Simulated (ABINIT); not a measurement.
# Quasiparticle gap of BiTeI (P3m1) in ABINIT, part 3 of 3

How does a plane-wave GW calculation on BiTeI (P3m1) run from the first input to the gap?

ABINIT 10.8.3; LDA and many-body steps on it, plane waves. Known limits of the many-body steps: not at the basis limit; no spin-orbit coupling; coarse k mesh.

So far. Step 3 (Bands along the symmetry lines): The gap is 1.079 eV, −0.034 eV from the run before at this level. Step 4 (Empty states on the mesh, 3×3×2 mesh, 265 bands): On this mesh the gap is 1.113 eV.

## (5) Screening, 3×3×2 mesh, 241 bands, screening to 130.6 eV

The RPA dielectric matrix is built and inverted for each q.

This step: RPA screening on LDA, plane waves, norm-conserving pseudopotentials.

File run.abi:

```
acell 3*1.0 Angstrom
rprim 
  4.339000001720 -0.000000000399 0.000000000000
  -2.169500000514 3.757684228710 0.000000000000
  0.000000000000 0.000000000000 6.854000000000
ntypat 3
znucl 83 52 53
natom 3
typat 1 2 3
xred 
  -0.000000000000 -0.000000000000 0.921045105949
  0.666666666667 0.333333333333 0.674954292903
  0.333333333333 0.666666666667 0.223300591148
pp_dirpath "pseudos"
pseudos "Bi.upf, Te.upf, I.upf"
ecut 39
ngkpt 3 3 2
nshiftk 1
shiftk 0 0 0
kptopt 1
chksymbreak 0
istwfk *1
occopt 1
irdwfk 1
optdriver 3
nband 241
ecuteps 4.8
inclvkb 2
awtr 1
symchi 1
indata_prefix "in"
outdata_prefix "out"
tmpdata_prefix "tmp"
```

Started as:

```
> OMP_NUM_THREADS=1 mpirun -n 8 abinit run.abi > log
```

Numbers of over 12 decimals in the logs are rounded to 6 here.

The program printed:

```text
.Version 10.8.3 of ABINIT. v10.8.2 released Aug 2026.

 Symmetries : space group P3 m 1 (#156); Bravais hP (primitive hexag.)
[... echo of the input left out ...]
== DATASET  1 ==================================================================
-   mpi_nproc: 8, omp_nthreads: 1 (-1 if OMP is not activated)

--- !DatasetInfo
iteration_state: {dtset: 1, }
dimensions: {natom: 3, nkpt: 6, mband: 241, nsppol: 1, nspinor: 1, nspden: 1, mpw: 8832, }
cutoff_energies: {ecut:  39.0, pawecutdg:  -1.0, }
electrons: {nelect:   6.40000000E+01, charge:   0.00000000E+00, occopt:   1.00000000E+00, tsmear:   1.00000000E-02, }

 SCREENING: Calculation of the susceptibility and dielectric matrices

 Based on a program developped by R.W. Godby, V. Olevano, G. Onida, and L. Reining.
 Incorporated in ABINIT by V. Olevano, G.-M. Rignanese, and M. Torrent.
.Using double precision arithmetic ; gwpc =  8

[... cell and pseudopotentials left out ...]
--------------------------------------------------------------------------------

 ==== K-mesh for the wavefunctions ====
 Number of points in the irreducible wedge :     6
[... list of points left out ...]
 Together with  6 symmetry operations and time-reversal symmetry
 yields    18 points in the full Brillouin Zone.

 ==== Q-mesh for the screening function ====
 Number of points in the irreducible wedge :     6
[... list of points left out ...]
 Together with  6 symmetry operations and time-reversal symmetry
 yields    18 points in the full Brillouin Zone.

 setmesh: FFT mesh size selected  =    27x   27x   50
          total number of points  =        36450

 vcoul_init : cutoff-mode = AUXILIARY_FUNCTION
 q-points for optical limit:   1
     1)      0.000010    0.000020    0.000030

- screening: taking advantage of time-reversal symmetry
- Maximum band index for partially occupied states nbvw = 32
- Remaining bands to be divided among processors   nbcw = 209
- Number of bands treated by each node ~26

 Number of electrons calculated from density =   64.0000; Expected =   64.0000
 average of density, n =  0.084865
 r_s =    1.4117
 omega_plasma =   28.1009 [eV]

 calculating chi0 at frequencies [eV] :
  1    0.000000E+00    0.000000E+00
  2    0.000000E+00    2.810090E+01

--------------------------------------------------------------------------------
  q-point number  1        q = ( 0.000000, 0.000000, 0.000000) [r.l.u.]
--------------------------------------------------------------------------------
[... chi0 elements left out ...]
 For q-point:  0.000010 0.000020 0.000030
  dielectric constant =  15.6689
  dielectric constant without local fields =  18.9053

  Average fulfillment of the sum rule on Im[epsilon] for q-point    1 :     75.40  [%]
[... wings left out ...]
  q-point number  2        q = ( 0.333333, 0.000000, 0.000000) [r.l.u.]
--------------------------------------------------------------------------------
[... chi0 elements left out ...]
  Average fulfillment of the sum rule on Im[epsilon] for q-point    2 :     80.31  [%]

 [... 4 further q-points ...]
```

It took 2.6 min on 8 MPI ranks of Arm Neoverse N1, shared host; peak memory 2.7 GiB; 21 min of CPU time.

This step gave:

| Property | Result |
| --- | --- |
| ε∞ with local fields, on this mesh, along the program's q direction | 15.67 |
| the same without local fields | 18.91 |
| plasma frequency | 28.10 eV |
| plane waves in the screening matrix | 379 |

Local fields lower ε∞ by 17 %. On a Γ-centred mesh this coarse the value itself is usually too large, while a short band sum pulls it down.

## (6) Self-energy, 3×3×2 mesh, 241 bands, screening to 130.6 eV

The self-energy is evaluated for the states that the input lists, and the levels follow from it, in one-shot runs by the linearised quasiparticle equation.

This step: G0W0 on LDA, plane waves, norm-conserving pseudopotentials.

run.abi, as its differences from that of step 5:

```diff
@@ -24,8 +24,17 @@
 irdwfk 1
-optdriver 3
+optdriver 4
 nband 241
+gwcalctyp 0
+ecutsigx 39
+symsigma 1
+nkptgw 2
+kptgw 
+  0.0000000000 0.0000000000 0.5000000000
+  0.0000000000 0.0000000000 0.0000000000
+bdgw 
+  30 35
+  30 35
 ecuteps 4.8
-inclvkb 2
-awtr 1
-symchi 1
+irdscr 1
+ppmodel 1
 indata_prefix "in"
```

The program printed:

```text
.Version 10.8.3 of ABINIT. v10.8.2 released Aug 2026.

 Symmetries : space group P3 m 1 (#156); Bravais hP (primitive hexag.)
[... echo of the input left out ...]
== DATASET  1 ==================================================================
-   mpi_nproc: 8, omp_nthreads: 1 (-1 if OMP is not activated)

--- !DatasetInfo
iteration_state: {dtset: 1, }
dimensions: {natom: 3, nkpt: 6, mband: 241, nsppol: 1, nspinor: 1, nspden: 1, mpw: 8832, }
cutoff_energies: {ecut:  39.0, pawecutdg:  -1.0, }
electrons: {nelect:   6.40000000E+01, charge:   0.00000000E+00, occopt:   1.00000000E+00, tsmear:   1.00000000E-02, }

 SIGMA: Calculation of the GW corrections

 Based on a program developped by R.W. Godby, V. Olevano, G. Onida, and L. Reining.
 Incorporated in ABINIT by V. Olevano, G.-M. Rignanese, and M. Torrent.
.Using double precision arithmetic ; gwpc =  8

[... cell and pseudopotentials left out ...]
--------------------------------------------------------------------------------

 ==== K-mesh for the wavefunctions ====
 Number of points in the irreducible wedge :     6
[... list of points left out ...]
 Together with  6 symmetry operations and time-reversal symmetry
 yields    18 points in the full Brillouin Zone.

 ==== Q-mesh for screening function ====
 Number of points in the irreducible wedge :     6
[... list of points left out ...]
 Together with  6 symmetry operations and time-reversal symmetry
 yields    18 points in the full Brillouin Zone.

 vcoul_init : cutoff-mode = AUXILIARY_FUNCTION
 q-points for optical limit:   1
     1)      0.000010    0.000020    0.000030
 setmesh: FFT mesh size selected  =    40x   40x   75
          total number of points  =       120000

 Number of electrons calculated from density =   64.0000; Expected =   64.0000
 average of density, n =  0.084865
 r_s =    1.4117
 omega_plasma =   28.1009 [eV]

 === KS Band Gaps ===
  >>>> For spin  1
   Minimum direct gap =   1.1126 [eV], located at k-point      :   0.0000  0.0000  0.5000
   Fundamental gap    =   1.1126 [eV], Top of valence bands at :   0.0000  0.0000  0.5000
                                       Bottom of conduction at :   0.0000  0.0000  0.5000
 SIGMA fundamental parameters:
 PLASMON POLE MODEL  1
 number of plane-waves for SigmaX                 8785
 number of plane-waves for SigmaC and W            379
 number of plane-waves for wavefunctions          8785
 number of bands                                   241
 number of independent spin polarizations            1
 number of spinorial components                      1
 number of k-points in IBZ                           6
 number of q-points in IBZ                           6
 number of symmetry operations                       6
 number of k-points in BZ                           18
 number of q-points in BZ                           18
 number of frequencies for dSigma/dE                 9
 frequency step for dSigma/dE [eV]                0.25
 number of omega for Sigma on real axis              0
 max omega for Sigma on real axis  [eV]           0.00
 zcut for avoiding poles [eV]                     0.10

 EPSILON^-1 parameters (SCR file):
 dimension of the eps^-1 matrix on file            379
 dimension of the eps^-1 matrix used               379
 number of plane-waves for wavefunctions          8785
 number of bands                                   241
 number of q-points in IBZ                           6
 number of frequencies                               2
 number of real frequencies                          1
 number of imag frequencies                          1

 matrix elements of self-energy operator (all in [eV])

 Perturbative Calculation

--- !SelfEnergy_ee
iteration_state: {dtset: 1, }
kpoint     : [   0.000,    0.000,    0.500, ]
spin       : 1
KS_gap     :    1.113
QP_gap     :    1.591
Delta_QP_KS:    0.479
data: !SigmaeeData |
     Band     E0 <VxcDFT>   SigX SigC(E0)      Z dSigC/dE  Sig(E)    E-E0       E
       30   4.036 -13.201 -15.295   1.501   0.789  -0.268 -13.669  -0.468   3.568
       31   4.036 -13.201 -15.295   1.501   0.789  -0.268 -13.669  -0.468   3.568
       32   4.650 -13.117 -14.061   0.763   0.793  -0.260 -13.261  -0.144   4.506
       33   5.763 -11.988  -8.336  -3.235   0.804  -0.244 -11.654   0.335   6.097
       34   6.473 -12.278  -8.579  -3.209   0.799  -0.251 -11.887   0.391   6.865
       35   6.473 -12.278  -8.579  -3.209   0.799  -0.251 -11.887   0.391   6.865

--- !SelfEnergy_ee
iteration_state: {dtset: 1, }
kpoint     : [   0.000,    0.000,    0.000, ]
spin       : 1
KS_gap     :    2.320
QP_gap     :    2.776
Delta_QP_KS:    0.456
data: !SigmaeeData |
     Band     E0 <VxcDFT>   SigX SigC(E0)      Z dSigC/dE  Sig(E)    E-E0       E
       30   3.813 -13.053 -15.018   1.469   0.788  -0.269 -13.444  -0.391   3.421
       31   3.813 -13.053 -15.018   1.469   0.788  -0.269 -13.444  -0.391   3.421
       32   3.891 -12.816 -14.116   1.092   0.790  -0.265 -12.980  -0.164   3.727
       33   6.211 -11.991  -8.406  -3.220   0.799  -0.252 -11.699   0.292   6.503
       34   6.761 -12.608  -8.877  -3.255   0.797  -0.254 -12.228   0.380   7.141
       35   6.761 -12.608  -8.877  -3.255   0.797  -0.254 -12.228   0.380   7.141

== END DATASET(S) ==============================================================
================================================================================

 -outvars: echo values of variables after computation  --------
           etotal      0.0000000000E+00
            nband         241
             nkpt           6
          spgroup         156
 [... the other variables as echoed above ...]

 Calculation completed.
```

It took 36 s on 8 MPI ranks; peak memory 2.1 GiB; 4.8 min of CPU time.

This step gave:

* G0W0 gap on the points computed: 1.591 eV
* starting gap on the mesh: 1.113 eV
* k of the valence top: 0, 0, 0.5
* k of the conduction bottom: 0, 0, 0.5
* Z at the valence top: 0.793
* Z at the conduction bottom: 0.804
* least direct G0W0 gap on the computed points: 1.591 eV

The gap on the mesh goes from 1.11 eV to 1.59 eV, a correction of +0.48 eV.

Limits: finite bands, cutoff and mesh; no spin-orbit coupling; coarse k mesh. v1 is the top filled band, c1 the lowest empty one. The levels before and after the correction (eV, zero at the valence-band top of each column):

|  | conduction bottom | valence top |
| --- | --- | --- |
| Kohn-Sham | 1.11 | 0.00 |
| G0W0 | 1.59 | 0.00 |

|  | level | energy (eV) |
| --- | --- | --- |
| Kohn-Sham | (0 0 0.5) v3-v2 | -0.614 |
| Kohn-Sham | (0 0 0.5) v1 | 0.000 |
| Kohn-Sham | (0 0 0.5) c1 | 1.113 |
| Kohn-Sham | (0 0 0.5) c2-c3 | 1.823 |
| G0W0 | (0 0 0.5) v3-v2 | -0.938 |
| G0W0 | (0 0 0.5) v1 | 0.000 |
| G0W0 | (0 0 0.5) c1 | 1.591 |
| G0W0 | (0 0 0.5) c2-c3 | 2.359 |

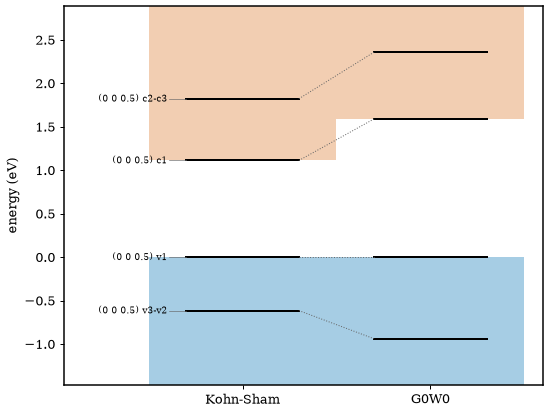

Levels before and after the correction. Shaded: valence and conduction bands.

## (7) Where the time went

Times are wall times on 8 MPI ranks of Arm Neoverse N1, shared host, good to a factor of about two.

| step | time | share | memory (GiB) |
| --- | --- | --- | --- |
| ground state | 90 s | 14 % | 0.89 |
| bands along the symmetry lines | 1.9 min | 18 % | 0.99 |
| empty states on the mesh | 3.8 min | 37 % | 0.83 |
| screening | 2.6 min | 25 % | 2.7 |
| self-energy | 36 s | 6 % | 2.1 |

## (8) Outcome

| Property | Result |
| --- | --- |
| LDA gap | 1.08 eV, indirect (only 34 meV under the direct gap) |
| G0W0 gap on the mesh | 1.59 eV |
| G0W0 gap over the zone (rigid shift) | 1.56 eV |
| GW settings | 3×3×2 mesh, 241 bands, screening to 130.6 eV, Godby-Needs plasmon pole |
| known limits | not at the basis limit; no spin-orbit coupling; coarse k mesh |

What this shows: G0W0 moves the gap on the mesh from 1.11 eV to 1.59 eV (+0.48 eV), with Z of 0.79 and 0.80 at the edges. The mesh misses the band edges by 0.03 eV in all; a rigid shift gives 1.56 eV for the zone. Local fields lower the RPA ε∞ on this mesh from 18.91 to 15.67; a Γ-centred mesh this coarse tends to raise both, most where the direct gap is narrow, while a short band sum lowers them. Only 2 of the mesh's irreducible points were corrected, so a valley elsewhere could overtake. Against experiment, by G0W0@LDA: the gap of 1.56 eV lies +1.18 eV from the measured 0.38 eV (optical, 2012). An exciton line or allowed optical edge lies below the quasiparticle gap by the binding energy; a forbidden edge can push the onset above it. The calculation has static nuclei and no excitons; a measured gap holds zero-point and thermal motion, which mostly lowers it. A miss this large is more than these effects usually give: tightly bound excitons can cover part of it, absorption edges can read low, one-shot GW can overshoot, and the runs shown don't tell these apart. Bands and cutoff are finite, so the gap is not at the basis limit. The miss can reach some tenths of an eV and take either sign; the mesh is an error of its own. In the G0W0 run levels were corrected at 2 k points alone, so a gap called «on the mesh» is the least over those, and an edge elsewhere would be missed. The 3×3×2 mesh is coarse for this cell, which bears on the long-range parts of exchange and screening. Where an edge is built on 6p states of lead, bismuth or thallium, scalar-relativistic gaps usually stand too wide, by a few tenths to over one eV. The many-body steps are scalar-relativistic: spin-orbit coupling is not in them.

[Paths, hosts, dates, memory and timing lines, banners, echoed tables and standing remarks are left out of the program output.]

[Logs are printed without paths, hosts, clocks, repeated set-up lines and the standing remarks that a program may print on its own settings, such as how far it seeks lower states.]

[Runs of the session that timed out or met a known fault of the program may be left out.]

[Hosts, paths, dates, database ids (printed as entryN), source tags and the programs' standing remarks are cut or masked in the printed files.]

[G0W0 gaps are taken among the corrected bands and points alone; a level outside them can change the order at an edge.]

[Where the unnamed code stands beside ABINIT at settings called matched, ABINIT's density can come from a denser mesh and the files from another edition; pairs whose starting gaps differed by over 0.03 eV were left out, so agreement reads better than it is.]
